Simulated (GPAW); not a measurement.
**Magnetic state of YSi2Ir2 from several starts**

Aim: find out whether YSi2Ir2 carries moments, and which collinear order costs least.

Main program and level: GPAW 26.7.0; PBE; plane waves with GPAW's PAW setups, scalar-relativistic.

The database entry behind the starting cell differs from later determinations by our own check (c about 0.9 % long), so it need not match the best structure at ambient conditions.

### Step 1. The starting structure

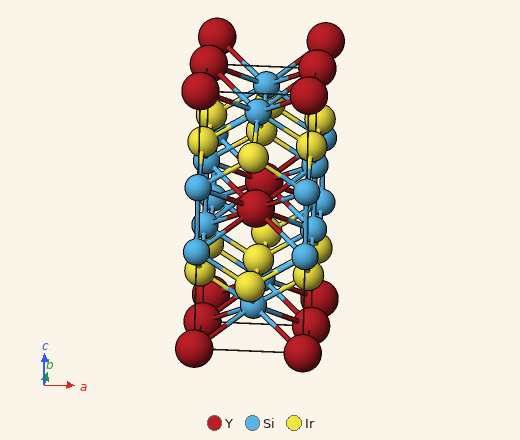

The starting structure, seen slightly off an axis (yttrium red, silicon blue, iridium yellow). 1×2×1 cells are drawn. This picture shows the conventional cell, with its axes. Some periodic images of atoms are drawn too.

### Step 2. Run 1 (ferro ++)

Parallel moments need no larger cell; this start tests for a ferromagnetic state only.

order1.py reads:

```python
import json
import numpy as np
from ase import Atoms
from ase.parallel import paropen, parprint
from gpaw import GPAW

atoms = Atoms(['Y', 'Si', 'Si', 'Ir', 'Ir'],
    cell=[[-2.025, 2.025, 4.9525],
         [2.025, -2.025, 4.9525],
         [2.025, 2.025, -4.9525]],
    scaled_positions=[[0.0, 0.0, 0.0],
         [0.375, 0.375, 0.0],
         [0.625, 0.625, 0.0],
         [0.75, 0.25, 0.5],
         [0.25, 0.75, 0.5]],
    pbc=True,
    magmoms=[0.0, 0.0, 0.0, 1.0, 1.0])
atoms.calc = GPAW(mode={'name': 'pw', 'ecut': 550},
    xc='PBE',
    kpts={'size': (10, 10, 10), 'gamma': True},
    occupations={'name': 'fermi-dirac', 'width': 0.05},
    convergence={'density': 1e-05, 'energy': 1e-05},
    maxiter=200,
    symmetry={'tolerance': 1e-4},
    txt='order1.txt')
e = atoms.get_potential_energy(force_consistent=True)
res = {'free_energy': e, 'energy_sigma0': atoms.get_potential_energy(), 'fermi_energy': atoms.calc.get_fermi_level()}
res['moments'] = atoms.get_magnetic_moments().tolist()
res['total'] = atoms.get_magnetic_moment()
parprint('site moments (muB):', np.round(res['moments'], 3))
parprint(f"total moment: {res['total']:.3f} muB")
parprint(f'free energy: {e:.6f} eV')
atoms.calc.write('order1.gpw')
with paropen('results.json', 'w') as f:
    json.dump(res, f)
```

On the command line:

```bash
OMP_NUM_THREADS=1 mpirun -n 4 gpaw python order1.py > order1.log
```

Log:

```text
site moments (muB): [ 0.  0.  0. -0. -0.]
total moment: 0.000 muB
free energy: -39.545790 eV

--- order1.txt ---
Input parameters:
  mode=PW(ecut=550),
  convergence={'density': 1e-05, 'energy': 1e-05},
  kpts=MonkhorstPack(size=(10, 10, 10), gamma=True),
  maxiter=200,
  occupations=Occupations(name='fermi-dirac', width=0.05),
  symmetry=Symmetry(tolerance=0.0001),
  xc=XC(name='PBE')

Diagonalizing LCAO Hamiltonian
Converting LCAO to pw mode

       Si

       Si
         Ir
            Ir

       Y

Atoms  # Å, Bohr magnetons
|   | symbol |         x |         y |        z |    initial magnetic moments |
|---|--------|-----------|-----------|----------|-----------------------------|
| 0 |      Y |  0.000000 |  0.000000 | 0.000000 | ( 0.0000,  0.0000,  0.0000) |
| 1 |     Si |  0.000000 | -0.000000 | 3.714375 | ( 0.0000,  0.0000,  0.0000) |
| 2 |     Si | -0.000000 |  0.000000 | 6.190625 | ( 0.0000,  0.0000,  0.0000) |
| 3 |     Ir |  0.000000 |  2.025000 | 2.476250 | ( 0.0000,  0.0000,  1.0000) |
| 4 |     Ir |  2.025000 |  0.000000 | 2.476250 | ( 0.0000,  0.0000,  1.0000) |

Unit cell  # Å
| periodic |         x |         y |         z |  lengths |     angles |
|----------|-----------|-----------|-----------|----------|------------|
|      yes | -2.025000 |  2.025000 |  4.952500 | 5.720883 | 138.539789 |
|      yes |  2.025000 | -2.025000 |  4.952500 | 5.720883 | 138.539789 |
|      yes |  2.025000 |  2.025000 | -4.952500 | 5.720883 |  60.077285 |

Number of symmetries: 16

BZ-sampling:
  Number of BZ points: 1000
  Number of IBZ points: 102

  Monkhorst-Pack size: [10, 10, 10]
  Monkhorst-Pack shift: [0.05, 0.05, 0.05]

K-points  # in reciprocal-cell coordinates
|     |                                coordinates |     weight |
|-----|--------------------------------------------|------------|
|   0 | (  0.00000000,   0.00000000,   0.00000000) | 0.00100000 |
|   1 | (  0.10000000,  -0.10000000,   0.00000000) | 0.00400000 |
|   2 | (  0.10000000,  -0.10000000,   0.10000000) | 0.00400000 |
|   3 | (  0.10000000,   0.00000000,   0.00000000) | 0.00800000 |
|   4 | (  0.10000000,   0.10000000,  -0.10000000) | 0.00200000 |
|   5 | (  0.20000000,  -0.20000000,   0.00000000) | 0.00400000 |
|   6 | (  0.20000000,  -0.20000000,   0.10000000) | 0.00800000 |
|   7 | (  0.20000000,  -0.20000000,   0.20000000) | 0.00400000 |
|   8 | (  0.20000000,  -0.10000000,   0.00000000) | 0.01600000 |
|   9 | (  0.20000000,  -0.10000000,   0.10000000) | 0.00800000 |
| ... |                                            |            |
| 101 | (  0.50000000,   0.50000000,   0.50000000) | 0.00100000 |

Plane wave coefficients: 2399
Cutoff: 550.0 eV

Spin-components: 2 (collinear spins)
Bands:           35
Projectors:      28
Spin-degeneracy: 1
Datatype:        complex128

Parallelization:
  kpt:    4
  domain: 1
  band:   1

Density:
  Valence electrons: 49.0
  Components: 2
  Grid points: [32 32 32]
  Charge: 0.0  # |e|

Potential:
  Grid points: [32 32 32]

species:
  Y:
    name:    Yttrium
    Z:       39.0
    valence: 11
    core:    28
    charge:  0.0  # [|e|]
    compensation charges:
      type: gauss
      rc: 0.40  # [Å]
      lmax: 2
    cutoffs:
      filter: 2.39  # [Å]
      core: 1.70  # [Å]
    projectors
    | kind |    occ | energy [eV] | rcut [Å] |
    |------|--------|-------------|----------|
    |   4s |  2.000 |     -47.973 |    1.328 |
    |   5s |  2.000 |      -4.101 |    1.328 |
    |   4p |  6.000 |     -27.921 |    1.318 |
    |   5p |  0.000 |      -1.441 |    1.318 |
    |   4d |  1.000 |      -2.517 |    1.286 |
    |    d |        |      24.695 |    1.286 |

    Using partial waves for Y as LCAO basis

  Si:
    name:    Silicon
    Z:       14.0
    valence: 4
    core:    10
    charge:  0.0  # [|e|]
    compensation charges:
      type: gauss
      rc: 0.33  # [Å]
      lmax: 2
    cutoffs:
      filter: 1.86  # [Å]
      core: 2.06  # [Å]
    projectors
    | kind |    occ | energy [eV] | rcut [Å] |
    |------|--------|-------------|----------|
    |   3s |  2.000 |     -10.812 |    1.058 |
    |   3p |  2.000 |      -4.081 |    1.058 |
    |    s |        |      16.399 |    1.058 |
    |    p |        |      23.130 |    1.058 |
    |    d |        |       0.000 |    1.058 |

    Using partial waves for Si as LCAO basis

  Ir:
    name:    Iridium
    Z:       77.0
    valence: 15
    core:    62
    charge:  0.0  # [|e|]
    compensation charges:
      type: gauss
      rc: 0.40  # [Å]
      lmax: 2
    cutoffs:
      filter: 2.40  # [Å]
      core: 2.36  # [Å]
    projectors
    | kind |    occ | energy [eV] | rcut [Å] |
    |------|--------|-------------|----------|
    |   6s |  2.000 |      -6.307 |    1.296 |
    |   5p |  6.000 |     -54.741 |    1.328 |
    |   6p |  0.000 |      -1.224 |    1.328 |
    |   5d |  7.000 |      -7.169 |    1.286 |
    |    s |        |      20.905 |    1.296 |
    |    d |        |      20.043 |    1.286 |

    Using partial waves for Ir as LCAO basis

Reference energy: -1076833.771104  # eV

eigensolver:
  PPCG
  Converge bands: occupied
  niter=2

density mixing:
  MSR1-Mixer
  Pratt-step length: 0.05
  Maximum mixing coefficient: 0.75
  Old densities: 10
  SVD Regularization: 0.005
  Good broyden scale: 1.0
  Trust region scale: 1.0
  Backstep threshold: 4.0
  History deletion threshold: 6.0
  Fourier metric: weight=20.0, sigma=0.015

occupation numbers:
  Fermi-Dirac:
    width: 0.0500  # eV

poisson solver:
  ecut: 4400.0  # eV

xc functional:
  name: PBE with 2 nearest neighbor stencil

convergence criteria:
- Maximum integral of absolute [dens]ity change: 1e-05 electrons / valence electron
- Maximum [total energy] change in last 3 cyles: 1e-05 eV / valence electron
- Maximum integral of absolute [eigenst]ate change: 4e-08 eV^2 / valence electron
maximum number of iterations: 200

SCF iterations
|iter     |      energy | eigst |  dens |  magmom |
|---------|-------------|-------|-------|---------|
|iter:   1|       0s |  -39.448048 | +0.41 |       |  +2.0073|
|iter:   2|       9s |  -39.486413 | -1.78 | -1.06 |  +1.9158|
|iter:   3|      19s |  -40.660083 | -0.86 | -1.09 |  +0.5831|
|iter:   4|      28s |  -39.639809 | -0.87 | -1.19 |  +0.8695|
|iter:   5|      38s |  -39.515284 | -1.80 | -1.37 |  +0.4535|
|iter:   6|      47s |  -39.539065 | -2.82 | -1.80 |  +0.0540|
|iter:   7|      56s |  -39.538510 | -3.81 | -2.41 |  +0.0194|
|iter:   8|      66s |  -39.538671 | -4.78 | -2.87 |  +0.0036|
|iter:   9|      75s |  -39.538684c| -5.90 | -3.37 |  +0.0006|
|iter:  10|      85s |  -39.538688c| -6.64 | -3.80 |  +0.0004|
|iter:  11|      94s |  -39.538688c| -7.81c| -4.44 |  +0.0003|
|iter:  12|      98s |  -39.538689c| -8.18c| -4.99 |  +0.0001|
|iter:  13|     103s |  -39.538689c| -8.70c| -5.50c|  +0.0001|

Converged in 13 steps
Energy contributions relative to reference atoms: (reference = -1076833.771104)

Energy contributions:
  Kinetic:          39.477625
  Coulomb:         -33.727160
  Zero:             -0.654770
  External:          0.000000
  Xc:              -44.627282
  Entropy:          -0.014204
  Spinorbit:         0.000000
  ----------------------------
  Free energy:     -39.545790
  Extrapolated:    -39.538689

dipole moment: (-16.327173, -16.327173, 2.949285)  # |e|*Ang

Total magnetic moment: (0.000000, 0.000000, 0.000061)

Local magnetic moments
|        x |        y |         z |
|----------|----------|-----------|
| 0.000000 | 0.000000 |  0.000014 |  # Y    0
| 0.000000 | 0.000000 |  0.000003 |  # Si   1
| 0.000000 | 0.000000 |  0.000003 |  # Si   2
| 0.000000 | 0.000000 | -0.000000 |  # Ir   3
| 0.000000 | 0.000000 | -0.000000 |  # Ir   4

Fermi level: 11.238
Eigenvalues  # (at kpt = [0.000, 0.000, 0.000])
| band index |      eig [eV] | occ [0-1] |      eig [eV] | occ [0-1] |
|------------|---------------|-----------|---------------|-----------|
|          0 |       -38.486 |     1.000 |       -38.486 |     1.000 |
|        ... |               |           |               |           |
|         17 |         8.271 |     1.000 |         8.271 |     1.000 |
|         18 |         8.271 |     1.000 |         8.271 |     1.000 |
|         19 |         8.708 |     1.000 |         8.708 |     1.000 |
|         20 |         9.139 |     1.000 |         9.139 |     1.000 |
|         21 |         9.956 |     1.000 |         9.956 |     1.000 |
|         22 |         9.985 |     1.000 |         9.985 |     1.000 |
|         23 |         9.985 |     1.000 |         9.985 |     1.000 |
|         24 |        10.567 |     1.000 |        10.567 |     1.000 |
|         25 |        11.752 |     0.000 |        11.752 |     0.000 |
|         26 |        13.694 |     0.000 |        13.694 |     0.000 |
|         27 |        13.694 |     0.000 |        13.694 |     0.000 |
|         28 |        13.883 |     0.000 |        13.883 |     0.000 |
|         29 |        14.838 |     0.000 |        14.838 |     0.000 |
|         30 |        15.420 |     0.000 |        15.420 |     0.000 |
|         31 |        15.620 |     0.000 |        15.620 |     0.000 |
|         32 |        16.758 |     0.000 |        16.758 |     0.000 |
|        ... |               |           |               |           |
|         34 |        19.319 |     0.000 |        19.318 |     0.000 |

No gap
No difference between direct/indirect transitions
```

The job ended after 2.1 min (4 MPI ranks of Arm Neoverse V1, shared host; peak memory 1.3 GiB).

The spin moment in the augmentation sphere vanishes on all atoms.

Numbers from this step:

| Item | Value |
| --- | --- |
| final state | non-magnetic |

After 13 cycles the seed has died away: no moment is left.

(Part 1 of 2 ends here.)

[Logs and program files are shortened in this print: banners, set-up blocks, solver, clock and traceback lines can be left out without a mark of their own.]

[Logs are printed without paths, hosts, clocks, repeated set-up lines and the standing remarks that a program may print on its own settings, such as how far it seeks lower states.]

[Hosts, paths, dates, database ids (printed as entryN), source tags and the programs' standing remarks are cut or masked in the printed files.]

[Where a cell is said to come from a database of computed structures, the database is the Materials Project.]
